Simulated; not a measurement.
# MgGeH2 (triplet): PBE, BLYP, r2SCAN, B97M-V, PBE0, B3LYP, wB97M-V, B2PLYP over vertical spin and charge gaps, def2-QZVPP

Aim: run MgGeH2 (triplet) with these functionals over vertical spin and charge gaps, and hold them against the top wave-function level at the same points.

Method: def2-QZVPP, all electrons in the functionals, frozen cores in the correlation of double hybrids and RPA; program: unnamed code, Gaussian basis.

The runs, in order: PBE, BLYP, r2SCAN, B97M-V, PBE0, B3LYP, wB97M-V, B2PLYP, at charge 0, triplet; charge 0, singlet; charge 0, quintet; charge 1, doublet; charge 1, quartet (not every functional at every point).

10 further runs of the same task are left out: 3 that didn't finish, 7 set aside as unsound or not needed.

## (1) The system

The geometry is a PBE0/def2-TZVP stationary point (not a proven minimum). No spin-orbit coupling is included. The filled d shell of Ge may be among the frozen orbitals whatever the setting's name suggests; the logs give the count.

4 atoms, charge 0, spin multiplicity 3.

Atoms are counted from 1 here; the program's logs count them from 0.

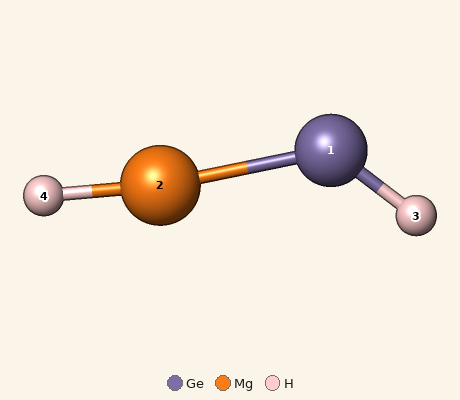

The geometry (germanium purple, magnesium orange, hydrogen pink); atoms are numbered from 1 in the order of the file.

Coordinates:

| atom | x (Å) | y (Å) | z (Å) |
| --- | --- | --- | --- |
| Ge1 | 0.0000 | -0.0356 | 0.6524 |
| Mg2 | 0.0000 | 0.0633 | -1.8731 |
| H3 | 0.0000 | 1.0996 | 1.7164 |
| H4 | 0.0000 | -0.0642 | -3.5664 |

No dispersion term is added; B97M-V, wB97M-V hold VV10 nonlocal correlation. B3LYP takes the VWN-RPA correlation.

The geometry shown and the zero of energy belong to the point charge 0, triplet. The yardstick, RCCSD(T), and other wave-function levels (R restricted, U unrestricted, valence and pair active spaces) come from earlier runs.

## (2) PBE, charge 0, triplet

in.yaml

```yaml
crystal:
  periodic: [false, false, false]
  atoms:
    - {symbol: Ge, position_ang: [0.000000, -0.035554, 0.652399]}
    - {symbol: Mg, position_ang: [0.000000, 0.063321, -1.873096]}
    - {symbol: H, position_ang: [0.000000, 1.099597, 1.716417]}
    - {symbol: H, position_ang: [0.000000, -0.064172, -3.566369]}
basis:
  gaussian: {orbitals: "def2-QZVPP.json"}
magnetization: {spin_polarized: true, initial_magnetization: 2}
hamiltonian: {xc: {name: PBE}}
output: {orbitals: {seedname: orbitals}}
```

On the command line:

```
$ dft run in.yaml --threads 1 --pin off --events-out ev --progress --plain --max-ram 2393MiB
```

The program printed:

```text
Functional definition: PBE
  name "PBE"
  cite "Perdew, Burke & Ernzerhof, Phys. Rev. Lett. 77, 3865 (1996) doi:10.1103/PhysRevLett.77.3865"
  parent pbe
  parameter kappa = 0.804
  parameter beta = 0.06672455060314922
  exchange = pbe_x(kappa = kappa, mu = beta*pi^2/3)
  correlation = pbe_c(beta = beta)
1005 factors; their error is unknown
mean field evaluation 1: about -61980.8014 eV, gradient 1.8e1 eV
mean field evaluation 2: about -61980.2638 eV, gradient 1.9e1 eV
mean field evaluation 4: about -61982.8427 eV, gradient 1.2e0 eV
mean field evaluation 8: about -61982.8479 eV, gradient 3.6e-2 eV
mean field evaluation 16: about -61982.8357 eV, gradient 5.2e-5 eV
mean field -61982.83565642 eV, -2277.8271968986 hartree, gradient 8.7e-6 eV, S^2 2.004727; 0 other end points of the search recorded, 0 dependent functions left out
reference -61982.83570890 eV, -2277.8271988269 hartree; 24, 22 occupied and 188, 190 virtual orbitals, 1005 factors
Total energy: -61982.83570890 eV, -2277.8271988269 hartree
```

It took 7 s on 1 thread of Arm Neoverse V2, shared host; peak memory 0.27 GiB.

From the report: ⟨S²⟩ of the determinant 2.005 (pure triplet: 2.00).

## (3) PBE, charge 0, singlet

in.yaml, as its differences from that of step 2:

```diff
@@ -9,3 +9,3 @@
   gaussian: {orbitals: "def2-QZVPP.json"}
-magnetization: {spin_polarized: true, initial_magnetization: 2}
+magnetization: {spin_polarized: true, initial_magnetization: 0}
 hamiltonian: {xc: {name: PBE}}
```

Same command.

The program printed, shortened:

```text
Functional definition: PBE
  name "PBE"
  cite "Perdew, Burke & Ernzerhof, Phys. Rev. Lett. 77, 3865 (1996) doi:10.1103/PhysRevLett.77.3865"
  parent pbe
[...]
1005 factors; their error is unknown
[...]
mean field -61982.68540156 eV, -2277.8216751341 hartree, gradient 6.4e-6 eV, S^2 0.888213; 11 other end points of the search recorded, 0 dependent functions left out
reference -61982.68545196 eV, -2277.8216769862 hartree; 23, 23 occupied and 189, 189 virtual orbitals, 1005 factors
Total energy: -61982.68545196 eV, -2277.8216769862 hartree
```

It took 49 s on 1 thread of Arm Neoverse V2, shared host; peak memory 0.51 GiB.

From the report: ⟨S²⟩ of the determinant 0.888 (pure singlet: 0.00). The determinant is far from a pure spin state, so its energy mixes those of several spin states (harmless only where they are near-degenerate, as at dissociation).

From charge 0, triplet: +14.5 kJ/mol.

## (4) BLYP, charge 0, triplet

in.yaml, as its differences from that of step 3:

```diff
@@ -9,4 +9,3 @@
   gaussian: {orbitals: "def2-QZVPP.json"}
-magnetization: {spin_polarized: true, initial_magnetization: 0}
-hamiltonian: {xc: {name: PBE}}
-output: {orbitals: {seedname: orbitals}}
+magnetization: {spin_polarized: true, initial_magnetization: 2}
+hamiltonian: {xc: {name: BLYP}}
```

Launched as before.

The program printed:

```text
Functional definition: BLYP
  name "BLYP"
  cite "Becke, Phys. Rev. A 38, 3098 (1988) doi:10.1103/PhysRevA.38.3098"
  cite "Lee, Yang & Parr, Phys. Rev. B 37, 785 (1988) doi:10.1103/PhysRevB.37.785"
  parameter beta = 0.0042
  parameter a = 0.04918
  parameter b = 0.132
  parameter c = 0.2533
  parameter d = 0.349
  exchange = b88_x(beta = beta)
  correlation = lyp_c(a = a, b = b, c = c, d = d)
1005 factors; their error is unknown
mean field evaluation 1: about -61994.2521 eV, gradient 2.0e1 eV
mean field evaluation 2: about -61993.2492 eV, gradient 2.2e1 eV
mean field evaluation 4: about -61996.6058 eV, gradient 1.5e0 eV
mean field evaluation 8: about -61996.6137 eV, gradient 3.8e-2 eV
mean field evaluation 16: about -61996.6014 eV, gradient 6.4e-5 eV
mean field -61996.60138679 eV, -2278.3330781589 hartree, gradient 1.3e-5 eV, S^2 2.002978; 0 other end points of the search recorded, 0 dependent functions left out
reference -61996.60171094 eV, -2278.3330900712 hartree; 24, 22 occupied and 188, 190 virtual orbitals, 1005 factors
Total energy: -61996.60171094 eV, -2278.3330900712 hartree
```

Run time: 8.5 s. Hardware: 1 thread of Arm Neoverse V2, shared host; peak memory 0.26 GiB.

From the report: ⟨S²⟩ of the determinant 2.003 (pure triplet: 2.00).

## (5) BLYP, charge 0, singlet

in.yaml, as its differences from that of step 4:

```diff
@@ -9,3 +9,3 @@
   gaussian: {orbitals: "def2-QZVPP.json"}
-magnetization: {spin_polarized: true, initial_magnetization: 2}
+magnetization: {spin_polarized: true, initial_magnetization: 0}
 hamiltonian: {xc: {name: BLYP}}
```

Launched as before.

The program printed, shortened:

```text
Functional definition: BLYP
  name "BLYP"
  cite "Becke, Phys. Rev. A 38, 3098 (1988) doi:10.1103/PhysRevA.38.3098"
  cite "Lee, Yang & Parr, Phys. Rev. B 37, 785 (1988) doi:10.1103/PhysRevB.37.785"
[...]
1005 factors; their error is unknown
[...]
mean field -61996.54141439 eV, -2278.3308742138 hartree, gradient 5.3e-6 eV, S^2 0.852208; 11 other end points of the search recorded, 0 dependent functions left out
reference -61996.54173864 eV, -2278.3308861297 hartree; 23, 23 occupied and 189, 189 virtual orbitals, 1005 factors
Total energy: -61996.54173864 eV, -2278.3308861297 hartree
```

Wall time 55 s (1 thread of Arm Neoverse V2, shared host); peak memory 0.54 GiB.

From the report: ⟨S²⟩ of the determinant 0.852 (pure singlet: 0.00). The determinant is far from a pure spin state, so its energy mixes those of several spin states (harmless only where they are near-degenerate, as at dissociation).

From charge 0, triplet: +5.8 kJ/mol.

## (6) r2SCAN, charge 0, triplet

in.yaml, as its differences from that of step 5:

```diff
@@ -9,3 +9,3 @@
   gaussian: {orbitals: "def2-QZVPP.json"}
-magnetization: {spin_polarized: true, initial_magnetization: 0}
-hamiltonian: {xc: {name: BLYP}}
+magnetization: {spin_polarized: true, initial_magnetization: 2}
+hamiltonian: {xc: {name: r2SCAN}}
```

Launched as before.

The program printed:

```text
Functional definition: r2SCAN
  name "r2SCAN"
  cite "Furness, Kaplan, Ning, Perdew & Sun, J. Phys. Chem. Lett. 11, 8208 (2020) doi:10.1021/acs.jpclett.0c02405"
  cite "Furness, Kaplan, Ning, Perdew & Sun, J. Phys. Chem. Lett. 11, 9248 (2020) doi:10.1021/acs.jpclett.0c03077"
  parent r2scan
  parameter k0 = 0.174
  parameter k1 = 0.065
  parameter a1 = 4.9479
  exchange = r2scan_x(k0 = k0, k1 = k1, a1 = a1)
  correlation = r2scan_c
1005 factors; their error is unknown
mean field evaluation 1: about -61992.3959 eV, gradient 1.4e1 eV
mean field evaluation 2: about -61992.7156 eV, gradient 1.3e1 eV
mean field evaluation 4: about -61993.8917 eV, gradient 7.8e-1 eV
mean field evaluation 8: about -61993.8959 eV, gradient 3.2e-2 eV
mean field evaluation 16: about -61993.8835 eV, gradient 3.6e-4 eV
mean field -61993.88354455 eV, -2278.2331992986 hartree, gradient 1.4e-5 eV, S^2 2.011253; 0 other end points of the search recorded, 0 dependent functions left out
reference -61993.88356678 eV, -2278.2332001158 hartree; 24, 22 occupied and 188, 190 virtual orbitals, 1005 factors
Total energy: -61993.88356678 eV, -2278.2332001158 hartree
```

Run time: 17 s. Hardware: 1 thread of Arm Neoverse V2, shared host; peak memory 0.3 GiB.

From the report: ⟨S²⟩ of the determinant 2.011 (pure triplet: 2.00).

## (7) r2SCAN, charge 0, singlet

in.yaml, as its differences from that of step 6:

```diff
@@ -9,3 +9,3 @@
   gaussian: {orbitals: "def2-QZVPP.json"}
-magnetization: {spin_polarized: true, initial_magnetization: 2}
+magnetization: {spin_polarized: true, initial_magnetization: 0}
 hamiltonian: {xc: {name: r2SCAN}}
```

The command is unchanged.

The program printed, shortened:

```text
Functional definition: r2SCAN
  name "r2SCAN"
  cite "Furness, Kaplan, Ning, Perdew & Sun, J. Phys. Chem. Lett. 11, 8208 (2020) doi:10.1021/acs.jpclett.0c02405"
  cite "Furness, Kaplan, Ning, Perdew & Sun, J. Phys. Chem. Lett. 11, 9248 (2020) doi:10.1021/acs.jpclett.0c03077"
  parent r2scan
[...]
1005 factors; their error is unknown
[...]
mean field -61993.73170016 eV, -2278.2276191202 hartree, gradient 5.8e-6 eV, S^2 0.950324; 9 other end points of the search recorded, 0 dependent functions left out
reference -61993.73172211 eV, -2278.2276199271 hartree; 23, 23 occupied and 189, 189 virtual orbitals, 1005 factors
Total energy: -61993.73172211 eV, -2278.2276199271 hartree
```

Run time: 1.9 min. Hardware: 1 thread of Arm Neoverse V2, shared host; peak memory 0.56 GiB.

From the report: ⟨S²⟩ of the determinant 0.950 (pure singlet: 0.00). The determinant is far from a pure spin state, so its energy mixes those of several spin states (harmless only where they are near-degenerate, as at dissociation).

From charge 0, triplet: +14.7 kJ/mol.

## (8) B97M-V, charge 0, triplet

in.yaml, as its differences from that of step 7:

```diff
@@ -9,3 +9,3 @@
   gaussian: {orbitals: "def2-QZVPP.json"}
-magnetization: {spin_polarized: true, initial_magnetization: 0}
-hamiltonian: {xc: {name: r2SCAN}}
+magnetization: {spin_polarized: true, initial_magnetization: 2}
+hamiltonian: {xc: {name: B97M-V}}
```

Launched as before.

The program printed, shortened:

```text
Functional definition: B97M-V
  name "B97M-V"
  cite "Mardirossian & Head-Gordon, J. Chem. Phys. 142, 074111 (2015) doi:10.1063/1.4907719"
  cite "Becke, J. Chem. Phys. 107, 8554 (1997) doi:10.1063/1.475007"
  cite "Vydrov & Van Voorhis, J. Chem. Phys. 133, 244103 (2010) doi:10.1063/1.3521275"
  # Of w^i u^j: cxij and so on, Table III.
[...]
  gx(w, u) = cx00 + cx01*u + cx02*u^2 + (cx10 + cx11*u)*w
  gss(w, u) = css00 + css02*u^2 + css10*w + (css32*w^3 + css42*w^4)*u^2
  gos(w, u) = cos00 + cos01*u + cos03*u^3 + cos10*w + cos32*w^3*u^2
[...]
      + integral(e_c_pw_mod_opposite_spin*gos(b97_w_opposite, b97_u_opposite)) + vv10(b, c)
1005 factors; their error is unknown
[...]
mean field -61983.07081502 eV, -2277.8358388175 hartree, gradient 6.9e-5 eV, S^2 2.005798; 0 other end points of the search recorded, 0 dependent functions left out
reference -61983.07089284 eV, -2277.8358416774 hartree; 24, 22 occupied and 188, 190 virtual orbitals, 1005 factors
Total energy: -61983.07089284 eV, -2277.8358416774 hartree
```

Wall time 26 s (1 thread of Arm Neoverse V2, shared host); peak memory 0.39 GiB.

From the report: ⟨S²⟩ of the determinant 2.006 (pure triplet: 2.00).

## (9) B97M-V, charge 0, singlet

in.yaml, as its differences from that of step 8:

```diff
@@ -9,3 +9,3 @@
   gaussian: {orbitals: "def2-QZVPP.json"}
-magnetization: {spin_polarized: true, initial_magnetization: 2}
+magnetization: {spin_polarized: true, initial_magnetization: 0}
 hamiltonian: {xc: {name: B97M-V}}
```

Same command.

The program printed, shortened:

```text
Functional definition: B97M-V
  name "B97M-V"
  cite "Mardirossian & Head-Gordon, J. Chem. Phys. 142, 074111 (2015) doi:10.1063/1.4907719"
  cite "Becke, J. Chem. Phys. 107, 8554 (1997) doi:10.1063/1.475007"
  cite "Vydrov & Van Voorhis, J. Chem. Phys. 133, 244103 (2010) doi:10.1063/1.3521275"
  # Of w^i u^j: cxij and so on, Table III.
[...]
  gx(w, u) = cx00 + cx01*u + cx02*u^2 + (cx10 + cx11*u)*w
  gss(w, u) = css00 + css02*u^2 + css10*w + (css32*w^3 + css42*w^4)*u^2
  gos(w, u) = cos00 + cos01*u + cos03*u^3 + cos10*w + cos32*w^3*u^2
[...]
      + integral(e_c_pw_mod_opposite_spin*gos(b97_w_opposite, b97_u_opposite)) + vv10(b, c)
1005 factors; their error is unknown
[...]
mean field -61982.91099946 eV, -2277.8299657041 hartree, gradient 5.9e-6 eV, S^2 0.843933; 11 other end points of the search recorded, 0 dependent functions left out
reference -61982.91107388 eV, -2277.8299684391 hartree; 23, 23 occupied and 189, 189 virtual orbitals, 1005 factors
Total energy: -61982.91107388 eV, -2277.8299684391 hartree
```

Run time: 2.8 min. Hardware: 1 thread of Arm Neoverse V2, shared host; peak memory 0.64 GiB.

From the report: ⟨S²⟩ of the determinant 0.844 (pure singlet: 0.00). The determinant is far from a pure spin state, so its energy mixes those of several spin states (harmless only where they are near-degenerate, as at dissociation).

From charge 0, triplet: +15.4 kJ/mol.

## (10) PBE0, charge 0, triplet

in.yaml, as its differences from that of step 9:

```diff
@@ -9,3 +9,4 @@
   gaussian: {orbitals: "def2-QZVPP.json"}
-magnetization: {spin_polarized: true, initial_magnetization: 0}
-hamiltonian: {xc: {name: B97M-V}}
+magnetization: {spin_polarized: true, initial_magnetization: 2}
+hamiltonian: {xc: {name: PBE0}}
+output: {orbitals: {seedname: orbitals}}
```

Launched as before.

The program printed:

```text
Functional definition: PBE0
  name "PBE0"
  cite "Adamo & Barone, J. Chem. Phys. 110, 6158 (1999) doi:10.1063/1.478522"
  cite "Perdew, Burke & Ernzerhof, Phys. Rev. Lett. 77, 3865 (1996) doi:10.1103/PhysRevLett.77.3865"
  parent pbe
  parameter a = 0.25
  parameter kappa = 0.804
  parameter beta = 0.06672455060314922
  exchange = (1 - a)*pbe_x(kappa = kappa, mu = beta*pi^2/3) + a*exact_x
  correlation = pbe_c(beta = beta)
1052 factors; their error is unknown
mean field evaluation 1: about -61983.6841 eV, gradient 1.2e1 eV
mean field evaluation 2: about -61984.2055 eV, gradient 8.5e0 eV
mean field evaluation 4: about -61984.5978 eV, gradient 3.5e-1 eV
mean field evaluation 8: about -61984.7848 eV, gradient 3.3e-2 eV
mean field evaluation 16: about -61984.7848 eV, gradient 3.8e-5 eV
mean field -61984.78479437 eV, -2277.8988263968 hartree, gradient 3.8e-5 eV, S^2 2.007468; 0 other end points of the search recorded, 0 dependent functions left out
reference -61984.78483313 eV, -2277.8988278214 hartree; 24, 22 occupied and 188, 190 virtual orbitals, 1052 factors
Total energy: -61984.78483313 eV, -2277.8988278214 hartree
```

It took 11 s on 1 thread of Arm Neoverse V2, shared host; peak memory 0.51 GiB.

From the report: ⟨S²⟩ of the determinant 2.007 (pure triplet: 2.00).

## (11) PBE0, charge 0, singlet

in.yaml, as its differences from that of step 10:

```diff
@@ -9,3 +9,3 @@
   gaussian: {orbitals: "def2-QZVPP.json"}
-magnetization: {spin_polarized: true, initial_magnetization: 2}
+magnetization: {spin_polarized: true, initial_magnetization: 0}
 hamiltonian: {xc: {name: PBE0}}
```

The command is unchanged.

The program printed, shortened:

```text
Functional definition: PBE0
  name "PBE0"
  cite "Adamo & Barone, J. Chem. Phys. 110, 6158 (1999) doi:10.1063/1.478522"
  cite "Perdew, Burke & Ernzerhof, Phys. Rev. Lett. 77, 3865 (1996) doi:10.1103/PhysRevLett.77.3865"
  parent pbe
[...]
1052 factors; their error is unknown
[...]
mean field -61984.61507233 eV, -2277.8925892269 hartree, gradient 2.7e-6 eV, S^2 0.902684; 6 other end points of the search recorded, 0 dependent functions left out
reference -61984.61510962 eV, -2277.8925905973 hartree; 23, 23 occupied and 189, 189 virtual orbitals, 1052 factors
Total energy: -61984.61510962 eV, -2277.8925905973 hartree
```

It took 63 s on 1 thread of Arm Neoverse V2, shared host; peak memory 0.76 GiB.

From the report: ⟨S²⟩ of the determinant 0.903 (pure singlet: 0.00). The determinant is far from a pure spin state, so its energy mixes those of several spin states (harmless only where they are near-degenerate, as at dissociation).

From charge 0, triplet: +16.4 kJ/mol.

## (12) B3LYP, charge 0, triplet

in.yaml, as its differences from that of step 11:

```diff
@@ -9,4 +9,3 @@
   gaussian: {orbitals: "def2-QZVPP.json"}
-magnetization: {spin_polarized: true, initial_magnetization: 0}
-hamiltonian: {xc: {name: PBE0}}
-output: {orbitals: {seedname: orbitals}}
+magnetization: {spin_polarized: true, initial_magnetization: 2}
+hamiltonian: {xc: {name: B3LYP}}
```

Launched as before.

The program printed, shortened:

```text
Functional definition: B3LYP
  name "B3LYP"
  cite "Stephens, Devlin, Chabalowski & Frisch, J. Phys. Chem. 98, 11623 (1994) doi:10.1021/j100096a001"
  cite "Becke, Phys. Rev. A 38, 3098 (1988) doi:10.1103/PhysRevA.38.3098"
  cite "Lee, Yang & Parr, Phys. Rev. B 37, 785 (1988) doi:10.1103/PhysRevB.37.785"
  cite "Vosko, Wilk & Nusair, Can. J. Phys. 58, 1200 (1980) doi:10.1139/p80-159"
[...]
1052 factors; their error is unknown
[...]
mean field -61996.82052106 eV, -2278.3411311945 hartree, gradient 2.9e-5 eV, S^2 2.004546; 0 other end points of the search recorded, 0 dependent functions left out
reference -61996.82076646 eV, -2278.3411402131 hartree; 24, 22 occupied and 188, 190 virtual orbitals, 1052 factors
Total energy: -61996.82076646 eV, -2278.3411402131 hartree
```

It took 13 s on 1 thread of Arm Neoverse V2, shared host; peak memory 0.51 GiB.

From the report: ⟨S²⟩ of the determinant 2.005 (pure triplet: 2.00).

## (13) B3LYP, charge 0, singlet

in.yaml, as its differences from that of step 12:

```diff
@@ -9,3 +9,3 @@
   gaussian: {orbitals: "def2-QZVPP.json"}
-magnetization: {spin_polarized: true, initial_magnetization: 2}
+magnetization: {spin_polarized: true, initial_magnetization: 0}
 hamiltonian: {xc: {name: B3LYP}}
```

Same command.

The program printed, shortened:

```text
Functional definition: B3LYP
  name "B3LYP"
  cite "Stephens, Devlin, Chabalowski & Frisch, J. Phys. Chem. 98, 11623 (1994) doi:10.1021/j100096a001"
  cite "Becke, Phys. Rev. A 38, 3098 (1988) doi:10.1103/PhysRevA.38.3098"
  cite "Lee, Yang & Parr, Phys. Rev. B 37, 785 (1988) doi:10.1103/PhysRevB.37.785"
  cite "Vosko, Wilk & Nusair, Can. J. Phys. 58, 1200 (1980) doi:10.1139/p80-159"
[...]
1052 factors; their error is unknown
[...]
mean field -61996.73913849 eV, -2278.3381404403 hartree, gradient 1.2e-5 eV, S^2 0.861639; 8 other end points of the search recorded, 0 dependent functions left out
reference -61996.73938401 eV, -2278.3381494633 hartree; 23, 23 occupied and 189, 189 virtual orbitals, 1052 factors
Total energy: -61996.73938401 eV, -2278.3381494633 hartree
```

It took 91 s on 1 thread of Arm Neoverse V2, shared host; peak memory 0.76 GiB.

From the report: ⟨S²⟩ of the determinant 0.862 (pure singlet: 0.00). The determinant is far from a pure spin state, so its energy mixes those of several spin states (harmless only where they are near-degenerate, as at dissociation).

From charge 0, triplet: +7.9 kJ/mol.

## (14) wB97M-V, charge 0, triplet

in.yaml, as its differences from that of step 13:

```diff
@@ -9,3 +9,4 @@
   gaussian: {orbitals: "def2-QZVPP.json"}
-magnetization: {spin_polarized: true, initial_magnetization: 0}
-hamiltonian: {xc: {name: B3LYP}}
+magnetization: {spin_polarized: true, initial_magnetization: 2}
+hamiltonian: {xc: {name: wB97M-V}}
+output: {orbitals: {seedname: orbitals}}
```

The command is unchanged.

The program printed, shortened:

```text
Functional definition: wB97M-V
  name "wB97M-V"
  cite "Mardirossian & Head-Gordon, J. Chem. Phys. 144, 214110 (2016) doi:10.1063/1.4952647"
  cite "Becke, J. Chem. Phys. 107, 8554 (1997) doi:10.1063/1.475007"
  cite "Vydrov & Van Voorhis, J. Chem. Phys. 133, 244103 (2010) doi:10.1063/1.3521275"
  # Of w^i u^j: cxij and so on, Table III.
[...]
  gx(w, u) = 1 - cx + cx01*u + cx10*w
  gss(w, u) = css00 + css04*u^4 + css10*w + css20*w^2 + css43*w^4*u^3
  gos(w, u) = cos00 + cos10*w + (cos20 + cos21*u)*w^2 + (cos60 + cos61*u)*w^6
[...]
      + integral(e_c_pw_mod_opposite_spin*gos(b97_w_opposite, b97_u_opposite)) + vv10(b, c)
1040 factors; their error is unknown
231 factors; integrals over basis functions are off by at most 3.7e-5 eV
[...]
mean field -61991.03404903 eV, -2278.1284822698 hartree, gradient 2.1e-5 eV, S^2 2.004721; 0 other end points of the search recorded, 0 dependent functions left out
reference -61991.03410450 eV, -2278.1284843082 hartree; 24, 22 occupied and 188, 190 virtual orbitals, 1040 factors
Total energy: -61991.03410450 eV, -2278.1284843082 hartree
```

Wall time 36 s (1 thread of Arm Neoverse V2, shared host); peak memory 0.71 GiB.

From the report: ⟨S²⟩ of the determinant 2.005 (pure triplet: 2.00).

(Part 1 of 2 ends here.)
